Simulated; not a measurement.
# Bands by layer and vacuum level of monolayer Ta3SBr7, part 4 of 4

How far below the vacuum do the levels of monolayer Ta3SBr7 lie, and where along the normal do they sit?

DFT, PBEsol, plane-wave PAW, default files, scalar-relativistic (the session's first sound run).

So far, gap on the k-mesh (eV): step 3 (relaxing the atoms) 0.946.

### Step 4. Layer-resolved bands, DOS and potential (continued)

Regions along c: top from 10.4 to 14.9 Å, middle from 8.6 to 9.8 Å, bottom from 3.5 to 8.0 Å. The top region's edge passes close to a layer, so the weights are only a guide.

States with weight above 0.08 nearest the zero at Γ of the zone, within the window kept, -6.5 to 5.2 eV (levels that the program groups as degenerate share a row):

| E (eV) | weight, total | weight, top | weight, middle | weight, bottom |
| --- | --- | --- | --- | --- |
| -2.99 | 1.00 | 0.20 | 0.19 | 0.38 |
| -2.79 | 1.00 | 0.27 | 0.16 | 0.31 |
| -2.52 | 2.00 | 0.61 | 0.27 | 0.68 |
| -2.19 | 2.00 | 0.61 | 0.28 | 0.60 |
| -1.44 | 2.00 | 0.27 | 0.18 | 0.98 |
| -0.69 | 1.00 | 0.14 | 0.46 | 0.14 |
| -0.17 | 2.00 | 0.18 | 0.90 | 0.36 |
| 0.99 | 1.00 | 0.18 | 0.43 | 0.11 |
| 1.98 | 2.00 | 0.19 | 1.13 | 0.17 |
| 2.83 | 1.00 | 0.24 | 0.30 | 0.19 |

The largest force component on a free atom is 0.045 eV/Å, a little over the usual target of 0.03 eV/Å.

### Step 5. With spin–orbit coupling

This step: DFT, PBEsol, plane-wave PAW, default files, with spin-orbit coupling.

Spin–orbit coupling splits and shifts levels of heavy atoms, so the bands are solved again with spinors.

The input, input.yaml:

```yaml
crystal:
  lattice:
    - [6.9679208163, -0.0006821, 0.0]
    - [3.4845495787, 6.0340562809, 0.0]
    - [0.0, 0.0, 18.4518914765]
  atoms:
    - { symbol: Br, position: [0.9705366404, 0.9705366404, 0.5931384074] }
    - { symbol: Br, position: [0.9705280704, 0.4605115201, 0.5931392951] }
    - { symbol: Br, position: [0.4605115201, 0.9705280704, 0.5931392951] }
    - { symbol: Br, position: [0.4671926158, 0.4671926158, 0.5755859138] }
    - { symbol: Ta, position: [0.664725601, 0.0721203722, 0.5005557964] }
    - { symbol: Ta, position: [0.0721203722, 0.664725601, 0.5005557964] }
    - { symbol: Ta, position: [0.6647278575, 0.6647278575, 0.5005560327] }
    - { symbol: Br, position: [0.2972494732, 0.2972494732, 0.4243298853] }
    - { symbol: Br, position: [0.8070879123, 0.2972493216, 0.4243314942] }
    - { symbol: Br, position: [0.2972493216, 0.8070879123, 0.4243314942] }
    - { symbol: S, position: [0.8005319415, 0.8005319415, 0.4063500384] }
kpoints:
  mp_grid: { grid: [6, 6, 1] }
  band_path:
    path:
      - [0.6666666666667, 0.3333333333333, 0.0]
      - [0.0, 0.0, 0.0]
      - [0.5, 0.0, 0.0]
      - [0.6666666666667, 0.3333333333333, 0.0]
    npoints: 20
scf:
  occupations: { method: fermi_dirac, width: 0.02 }
  n_extra_bands: 34
hamiltonian:
  xc: pbesol
  pseudopotentials: { kind: paw_fr }
output:
  forces: true
  write_potential: true
  volumetric_format: []
  fatbands: true
efield:
  axis: 3
  dipole_correction: true
magnetization:
  noncollinear: true
  spin_orbit: true
```

Command:

```sh
dft run input.yaml --threads 4 --pin off --max-ram 8192MiB --backend cpu --events-out ev --progress --plain --runs-dir out
```

Numbers of over 12 decimals in the logs are rounded to 6 here.

Log:

```text
[...]
non-collinear run that drives no moment, with spin-orbit: no starting moment large enough to seed its density (crystal.atoms[].spin), no starting occupations that ask for one, no magnetisation constraint and no magnetic field, so the semilocal B_xc is pinned to zero
Crystal: 11 atoms, lattice volume = 775.850 Å³
Basis set: ecut = 420 eV, 15163 PW (Γ), exchange–correlation on 96×96×250 points (8 copies of the dense FFT grid, shifted against one another)
Bands: 128, of which v1, the nominal top of the filled ones, is band 94 counted from 1 (93 counted from 0)
Symmetry: 6 space group operations + 6 with time reversal
[...]
k-points: 7 of 36 (time reversal used)
Projection manifold: j_resolved (fully-relativistic pseudo-atomic orbitals)
[...]
SCF iter   1: F=—  HF=-49541.002635 eV  |F-HF|=—  |Δ(HF+E_count)|=         —  Δρ=2.09e-2  dr2=7.94e0  dr2_m=0.00e0 (ungated)  ethr=3.10e-3  |M|=0.00e0 ∫|m|=0.00e0 μB  |m|>n=0.0e0 m-floor=0.0e0 τ_xc=0.0e0  β_m=0.30  p=0.000 e·Å  D=7.59e-8 V/Å  ΔV_dip=-0.00 eV  dr2_dipole=4.21e-1  V_vac-E_F(+/−)=5.83/5.83 eV  ⟨swp⟩=8.3  Hψ=5006  notcnv=0  defer=63
[...]
spin=Noncollinear: Resta preconditioning applied to the charge; magnetization (m_x, m_y, m_z) channels mix plain (no charge-response kernel on spin).
SCF iter   2: F=—  HF=-49539.364389 eV  |F-HF|=—  |Δ(HF+E_count)|=    1.64e0  Δρ=1.32e-2  dr2=1.63e0  dr2_m=0.00e0 (ungated)  ethr=3.10e-3  |M|=0.00e0 ∫|m|=0.00e0 μB  |m|>n=0.0e0 m-floor=0.0e0 τ_xc=0.0e0  β_m=0.40  p=0.266 e·Å  D=6.21e-2 V/Å  ΔV_dip=-1.15 eV  dr2_dipole=1.03e-2  V_vac-E_F(+/−)=4.66/5.81 eV  ⟨swp⟩=2.1  Hψ=1368  notcnv=0  defer=198
[...]
SCF iter  10: F=-49538.927022 eV  HF=-49538.927022 eV  |F-HF|=1.77e-9  |Δ(HF+E_count)|=   6.87e-9  Δρ=6.97e-7  dr2=4.06e-9  dr2_m=0.00e0 (ungated)  ethr=1.06e-10  |M|=0.00e0 ∫|m|=0.00e0 μB  |m|>n=0.0e0 m-floor=0.0e0 τ_xc=0.0e0  p=0.213 e·Å  D=4.96e-2 V/Å  ΔV_dip=-0.92 eV  dr2_dipole=2.38e-11  V_vac-E_F(+/−)=4.16/5.08 eV  ⟨swp⟩=29.9  Hψ=9683  notcnv=0
SCF 1 converged in 10 iterations: F = -49538.927022 eV  dr2 = 4.06e-9
[...]
SCF converged after 10 iterations
Magnetization: |M| = 0.0000 μB,  M = (+0.0000, +0.0000, +0.0000) μB
Absolute magnetization: 0.0000 μB (∫|m|)
  site 0: m = (+0.0000, +0.0000, +0.0000) μB, |m| = 0.0000 μB  (R = 1.05 Å)
  site 1: m = (+0.0000, +0.0000, +0.0000) μB, |m| = 0.0000 μB  (R = 1.05 Å)
  site 2: m = (+0.0000, +0.0000, +0.0000) μB, |m| = 0.0000 μB  (R = 1.05 Å)
  site 3: m = (+0.0000, +0.0000, +0.0000) μB, |m| = 0.0000 μB  (R = 1.14 Å)
  site 4: m = (+0.0000, +0.0000, +0.0000) μB, |m| = 0.0000 μB  (R = 0.99 Å)
  site 5: m = (+0.0000, +0.0000, +0.0000) μB, |m| = 0.0000 μB  (R = 0.99 Å)
  site 6: m = (+0.0000, +0.0000, +0.0000) μB, |m| = 0.0000 μB  (R = 0.99 Å)
  site 7: m = (+0.0000, +0.0000, +0.0000) μB, |m| = 0.0000 μB  (R = 1.09 Å)
  site 8: m = (+0.0000, +0.0000, +0.0000) μB, |m| = 0.0000 μB  (R = 1.09 Å)
  site 9: m = (+0.0000, +0.0000, +0.0000) μB, |m| = 0.0000 μB  (R = 1.09 Å)
  site 10: m = (+0.0000, +0.0000, +0.0000) μB, |m| = 0.0000 μB  (R = 0.99 Å)
Free energy (F): -49538.927022 eV
[...]
Internal energy: -49538.927022 eV  (E = F + TS)
E sigma→0 (E₀):  -49538.927022 eV
Fermi energy:    -0.199335 eV
Dipole field:    D = 0.049626 V/Å  (p = 0.212778 e·Å, saw-weighted, corrected)
Work function:   Φ+ = 4.1637 eV   Φ− = 5.0794 eV
[...]
--- Forces (eV/Å), atoms counted from 1 ---
  atom   1  Br    -0.00717140    -0.00413948     0.04201498
  atom   2  Br     0.00000081     0.00828035     0.04201498
  atom   3  Br     0.00717059    -0.00414088     0.04201498
  atom   4  Br    -0.00000000    -0.00000000     0.03194318
  atom   5  Ta    -0.00000043    -0.00441683    -0.00171147
  atom   6  Ta    -0.00382487     0.00220879    -0.00171147
  atom   7  Ta     0.00382531     0.00220804    -0.00171147
  atom   8  Br     0.00689755     0.00398140    -0.03742861
  atom   9  Br    -0.00689677     0.00398275    -0.03742861
  atom  10  Br    -0.00000078    -0.00796416    -0.03742861
  atom  11  S      0.00000000     0.00000000    -0.04058299
  max |Σ_I F_I| component: 1.51e-5 eV/Å
--- Band table (eV; the first three rows and the last of 7) ---
  k-point 0: bands = [... 90 lower, -0.8216, -0.8216, -0.8073, -0.8073, 0.3443, 0.3443, 1.2449, 1.2449, ... 30 higher]
  k-point 1: bands = [... 90 lower, -0.8173, -0.7846, -0.7710, -0.7553, 0.3161, 0.3758, 1.2424, 1.2464, ... 30 higher]
  k-point 2: bands = [... 90 lower, -0.8013, -0.7615, -0.7032, -0.6720, 0.2570, 0.3150, 1.2705, 1.2816, ... 30 higher]
  k-point 6: bands = [... 90 lower, -0.8109, -0.8061, -0.6776, -0.6595, 0.3190, 0.3219, 1.0656, 1.2801, ... 30 higher]
```

Run time: 21 min. Hardware: 4 threads of Arm Neoverse V2, shared host; peak memory 6.1 GiB.

Numbers from this step:

```yaml
free_energy: -49538.9270 eV
fermi_energy: -0.1993 eV
gap_on_the_k_mesh: 0.8809 eV
gap_on_the_path: 0.8732 eV
least_direct_gap_on_the_path: 0.8743 eV
valence_top_on_path: 0.0036 eV
ionisation_potential_upper_face: 4.614 eV
upper_vacuum_level_less_the_lowest_empty_level_kohn_sham_affinity: 3.733 eV
ionisation_potential_lower_face: 5.530 eV
```

The electronic bands at the labelled points (eV, zero at the valence-band maximum; v1 is the highest filled band, c1 the lowest empty one):

```csv
point,v4,v3,v2,v1,c1,c2,c3,c4
K,-0.16,-0.16,-0.03,-0.01,0.97,0.97,1.72,1.93
Γ,-0.17,-0.17,-0.16,-0.16,0.99,0.99,1.90,1.90
M,-0.14,-0.14,0.00,0.00,0.88,0.88,1.96,1.96
K,-0.16,-0.16,-0.03,-0.01,0.97,0.97,1.72,1.93
```

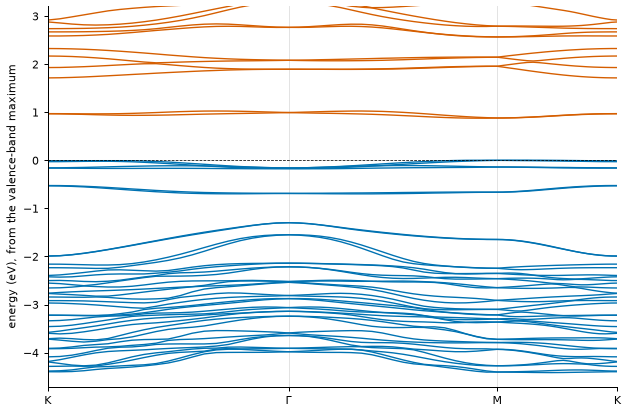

Electronic bands along the path; lines of filled and empty bands in two colours.

The two runs compared:

```
                                                                quantity  this run  base run  difference
                                   ionisation potential, upper face (eV)    4.6143    4.6216    -0.00730
upper vacuum level less the lowest empty level (Kohn–Sham affinity) (eV)    3.7333    3.7486     -0.0153
                                                  gap on the k-mesh (eV)   0.88095   0.87300     0.00795
```

On this path the gap is nearly direct (within 0.01 eV), 0.87 eV, with the valence top between M and K and the conduction bottom between Γ and M.

### Step 6. Other settings

This step: DFT, PBEsol, plane-wave PAW, default files, scalar-relativistic; changed: scf.mixing.algorithm = "msr1", scf.mixing.beta = 0.3, scf.mixing.ndim = 2, scf.occupations.width = 0.01.

Some settings are changed to see whether the read-outs move.

input.yaml, the sections that differ from step 5:

```yaml
kpoints:
  mp_grid: { grid: [6, 6, 1] }
scf:
  occupations: { method: fermi_dirac, width: 0.01 }
  n_extra_bands: 17
  mixing: { algorithm: msr1, beta: 0.3, ndim: 2 }
hamiltonian:
  xc: pbesol
  pseudopotentials: { kind: paw }
output:
  forces: true
  write_potential: true
  volumetric_format: []
  dos:
    projected: true
    de: 0.05
    e_range: [-30, 12]
    method: { smearing: { sigma: 0.12, scheme: gaussian } }
# crystal, efield: as in step 5
# magnetization: removed
```

Log:

```text
[...]
Crystal: 11 atoms, lattice volume = 775.850 Å³
Basis set: ecut = 420 eV, 15163 PW (Γ), exchange–correlation on 96×96×250 points (8 copies of the dense FFT grid, shifted against one another)
Bands: 64, of which v1, the nominal top of the filled ones, is band 47 counted from 1 (46 counted from 0)
Symmetry: 6 space group operations
[...]
k-points: 7 of 36 (time reversal used)
[...]
SCF iter   1: F=—  HF=-49470.165700 eV  |F-HF|=—  |Δ(HF+E_count)|=         —  Δρ=3.66e-3  dr2=1.48e-1  ethr=1.77e-3  p=0.155 e·Å  D=3.62e-2 V/Å  ΔV_dip=-0.67 eV  dr2_dipole=8.19e-3  V_vac-E_F(+/−)=4.39/5.06 eV  ⟨swp⟩=8.6  Hψ=2264  notcnv=0  defer=17
[...]
SCF iter  12: F=-49470.141406 eV  HF=-49470.141406 eV  |F-HF|=2.19e-8  |Δ(HF+E_count)|=   1.41e-8  Δρ=1.23e-6  dr2=1.54e-8  ethr=1.06e-10  p=0.213 e·Å  D=4.97e-2 V/Å  ΔV_dip=-0.92 eV  dr2_dipole=1.30e-9  V_vac-E_F(+/−)=4.18/5.10 eV  ⟨swp⟩=25.6  Hψ=4485  notcnv=0
SCF 1 converged in 12 iterations: F = -49470.141406 eV  dr2 = 1.54e-8
[...]
SCF converged after 12 iterations
Free energy (F): -49470.141406 eV
[...]
Internal energy: -49470.141406 eV  (E = F + TS)
E sigma→0 (E₀):  -49470.141406 eV
Fermi energy:    -0.214860 eV
Dipole field:    D = 0.049691 V/Å  (p = 0.213056 e·Å, saw-weighted, corrected)
Work function:   Φ+ = 4.1796 eV   Φ− = 5.0965 eV
[...]
--- Forces (eV/Å), atoms counted from 1 ---
  atom   1  Br    -0.00810253    -0.00467694     0.03709669
  atom   2  Br     0.00000091     0.00935546     0.03709669
  atom   3  Br     0.00810161    -0.00467852     0.03709669
  atom   4  Br    -0.00000000    -0.00000000     0.03866506
  atom   5  Ta    -0.00000151    -0.01541447     0.00657048
  atom   6  Ta    -0.01334857     0.00770854     0.00657048
  atom   7  Ta     0.01335007     0.00770593     0.00657048
  atom   8  Br     0.00235130     0.00135722    -0.04502946
  atom   9  Br    -0.00235103     0.00135768    -0.04502946
  atom  10  Br    -0.00000027    -0.00271489    -0.04502946
  atom  11  S     -0.00000000     0.00000000    -0.03457723
  max |Σ_I F_I| component: 9.66e-7 eV/Å
--- Band table (eV; the first three rows and the last of 7) ---
  k-point 0: bands = [... 43 lower, -2.0974, -1.3477, -0.8270, -0.8270, 0.3351, 1.3200, 1.3200, 2.1726, ... 13 higher]
  k-point 1: bands = [... 43 lower, -2.1564, -1.3473, -0.8029, -0.7822, 0.3349, 1.3234, 1.3402, 2.1730, ... 13 higher]
  k-point 2: bands = [... 43 lower, -2.2693, -1.3334, -0.7869, -0.6967, 0.2728, 1.3714, 1.3771, 1.9466, ... 13 higher]
  k-point 6: bands = [... 43 lower, -2.6755, -1.1859, -0.8142, -0.6721, 0.3081, 1.1649, 1.5997, 1.9509, ... 13 higher]
```

It took 14 s on 4 threads; peak memory 1.4 GiB; 54 s of CPU time.

This step gave:

- free energy: -49470.1414 eV
- Fermi energy: -0.2149 eV
- gap on the k-mesh: 0.8730 eV
- ionisation potential, upper face: 4.622 eV
- upper vacuum level less the lowest empty level (Kohn–Sham affinity): 3.748 eV
- ionisation potential, lower face: 5.538 eV

The DOS has structure finer than the step of the table below, so its rows give means over 2 eV, whole bins alone (the curve runs from -18.3 to 4.87 eV). Peaks (eV: height): total -3.9: 14.2, -3.2: 18.7, -2.5: 16.7, 3.6: 15.0; Br 4p -4.6: 9.91, -3.8: 10.2, -3.2: 13.1, -2.4: 12.6; Ta 5d -0.1: 11.3, 2.0: 8.99, 2.8: 5.86, 3.6: 9.31; S 3p -3.9: 1.22, -3.2: 2.57, -2.5: 2.69, 3.9: 1.51; S 3s -12.4: 6.34.

* holds the states left over by the projection beside any projected weight of its own. Table of DOS by E, zero at the valence-band maximum; means over each step; 7 of 8 lines; values in states/eV/cell:

| E (eV) | total | Br 4p | Ta 5d | S 3p | S 3s | Ta 6s | Ta 6p* |
| --- | --- | --- | --- | --- | --- | --- | --- |
| -16 | 6.12 | 0.0505 | 0.330 | 0.00505 | 0.00331 | 0.323 | 0.0202 |
| -14 | 0.882 | 0.00499 | 0.0495 | 7.7e-4 | 5.6e-4 | 0.0136 | 0.00221 |
| -12 | 1.00 | 0.00709 | 0.123 | 0.00775 | 0.757 | 0.0730 | 0.0124 |
| -10 | 0 | 0 | 0 | 0 | 0 | 0 | 0 |
| -8 | 0 | 0 | 0 | 0 | 0 | 0 | 0 |
| -6 | 5.92 | 4.21 | 0.891 | 0.176 | 0.0235 | 0.409 | 0.0627 |
| -4 | 11.3 | 8.26 | 1.70 | 0.953 | 0.0648 | 0.0792 | 0.161 |
| -2 | 6.75 | 5.26 | 0.583 | 0.781 | 0.00518 | 0.0208 | 0.0787 |
| 0 | 3.68 | 0.554 | 2.75 | 0.231 | 0.0146 | 0.0270 | 0.0969 |
| 2 | 4.13 | 0.635 | 3.11 | 0.0363 | 0.00122 | 0.0323 | 0.243 |

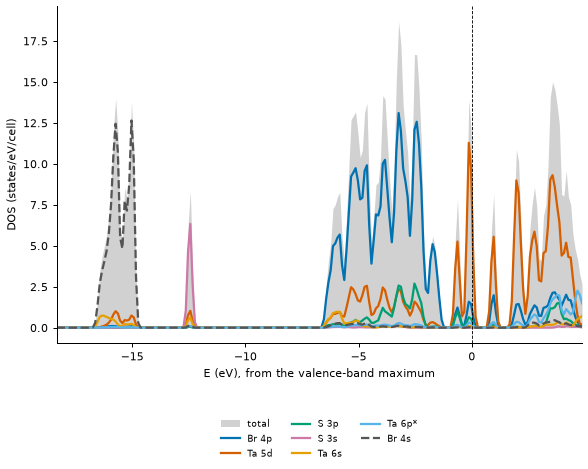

DOS, plotted against E.

This run's widths, added to any smearing of the DOS itself: Gaussian 0.6 eV, Lorentzian 0.1 eV plus 0.08 an eV of depth. Table of intensity by binding energy, zero at the valence-band maximum; values in % of the maximum within 13 eV:

| binding energy (eV) | 21.2 eV | 100 eV | 1486.7 eV | 2984.3 eV | 5950 eV |
| --- | --- | --- | --- | --- | --- |
| 0 | 62.3 | 53.9 | 57.0 | 62.6 | 63.3 |
| 2 | 54.6 | 50.7 | 55.7 | 55.6 | 55.7 |
| 4 | 88.0 | 82.1 | 87.3 | 88.1 | 88.5 |
| 6 | 47.7 | 45.6 | 48.6 | 49.9 | 52.4 |
| 8 | 2.93 | 3.72 | 3.71 | 4.01 | 4.59 |
| 10 | 0.979 | 3.00 | 2.64 | 3.12 | 4.09 |
| 12 | - | 12.5 | 9.41 | 11.1 | 14.4 |
| 14 | - | 18.7 | 16.8 | 22.6 | 34.1 |
| 16 | - | 67.1 | 52.1 | 69.9 | 106 |
| 18 | - | 8.84 | 6.89 | 9.20 | 13.9 |

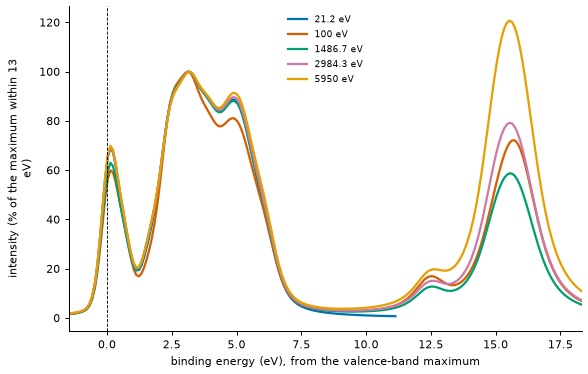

Intensity against binding energy.

Spectra as before, but with a recipe of its own (widths, and in some runs the light), which changes peak heights and what is resolved: Gaussian 0.6 eV, Lorentzian 0.1 eV plus 0.08 times the binding energy, unpolarised light, analyser at 54.7°, emission 45° from the normal, Fermi edge at 20 K; some photon energies differ too.

The two runs compared:

| quantity | this run | base run | difference |
| --- | --- | --- | --- |
| ionisation potential, upper face (eV) | 4.6215 | 4.6216 | -1.0e-4 |
| upper vacuum level less the lowest empty level (Kohn–Sham affinity) (eV) | 3.7485 | 3.7486 | -1.0e-4 |
| gap on the k-mesh (eV) | 0.87300 | 0.87300 | -2.6e-6 |

The ionisation potential, upper vacuum level less the lowest empty level (Kohn–Sham affinity) and gap on the k-mesh move by 0.00 eV at most against the base run, and the converged energy is the same to the last digits.

### Step 7. Results

```yaml
ionisation_potential: 4.62 eV (upper face; lower face 5.54 eV)
electron_affinity_kohn_sham: 3.75 eV (slab's lowest empty level against the upper vacuum)
```

**Reading.** The valence top of monolayer Ta3SBr7 lies 4.62 eV (upper face; lower face 5.54 eV) below the vacuum and the lowest empty level 3.75 eV below the vacuum of the upper face without spin–orbit coupling (4.61 and 3.73 eV with it). At 21.2 eV the valence spectrum has its highest listed peaks within 10.8 eV at 0.1 eV (Ta 5d), 2.5 eV (Br 4p), 3.2 eV (Br 4p), 3.9 eV (Br 4p) and 5.0 eV (Br 4p). At 1486.7 eV the valence spectrum has its highest listed peaks within 13 eV at 0.1 eV (Ta 5d), 2.5 eV (Br 4p), 3.2 eV (Br 4p), 3.9 eV (Br 4p) and 5.0 eV (Br 4p). The shell named is the one with most of the intensity, cross sections included, not always the one with most states there. In the main run, from 1486.7 eV towards hard X-rays the Br 4s share grows by 19 points, as its cross section falls more slowly with photon energy than those of the shells it gains on. With spin-orbit coupling on, the ionisation potential stays within 0.02 eV. The structure comes from a computed Materials Project entry, not from a measurement. The affinity uses the Kohn–Sham gap, which is too small, so the true affinity is lower and the true ionisation potential usually higher.

[Logs are printed without paths, hosts, clocks, repeated set-up lines and the standing remarks that a program may print on its own settings, such as how far it seeks lower states.]

[Hosts, paths, dates, database ids (printed as entryN), source tags and the programs' standing remarks are cut or masked in the printed files.]

[Maps of the electrostatic potential energy from the program leave out the sawtooth potential of an applied field or a dipole correction, so their vacuum need not be flat; work functions include it.]
